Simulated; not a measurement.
# Bands of TlBr along high-symmetry lines

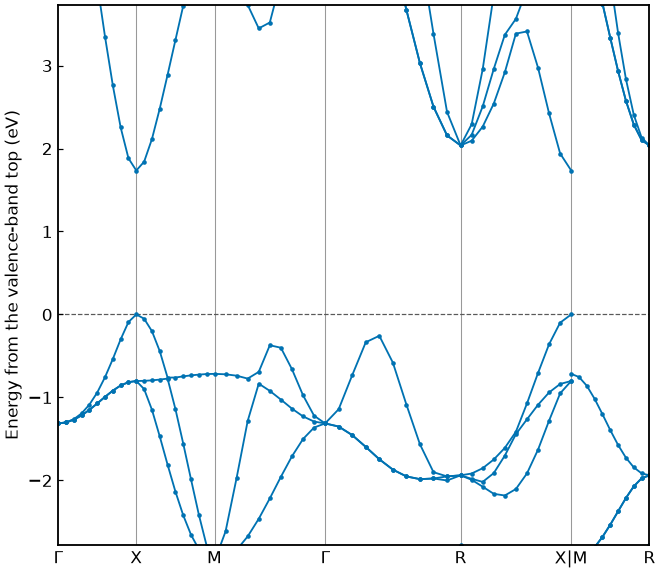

TlBr (space group Pm3̄m, No. 221); a = 3.980 Å. The bands below were calculated with the PBEsol functional (a plane-wave cutoff of 420 eV and 6 × 6 × 6 k-points). Dots are the computed points. Zero is the top of the valence band.

Both band edges lie at X on this path. The smallest gap on the path, 1.74 eV, is a vertical one to within 0.01 eV. PBEsol as a rule gives too small a gap, so the measured one is probably larger. The run leaves out spin–orbit coupling, which for Tl splits and shifts bands noticeably.

| point | highest filled (eV) | lowest empty (eV) | difference (eV) |
| --- | --- | --- | --- |
| Γ | −1.31 | 6.87 | 8.18 |
| X | 0.00 | 1.74 | 1.74 |
| M | −0.72 | 4.80 | 5.52 |
| R | −1.94 | 2.04 | 3.98 |

Some of these levels lie outside the frame of the plot.

The run (SCF, optical response and bands, PBEsol, TlBr, 2 atoms, k-mesh 6×6×6, cutoff 420 eV, dense mesh 8×8×8) took 1.3 s on 8 threads of AMD EPYC 9B45 (Zen 5), shared host.
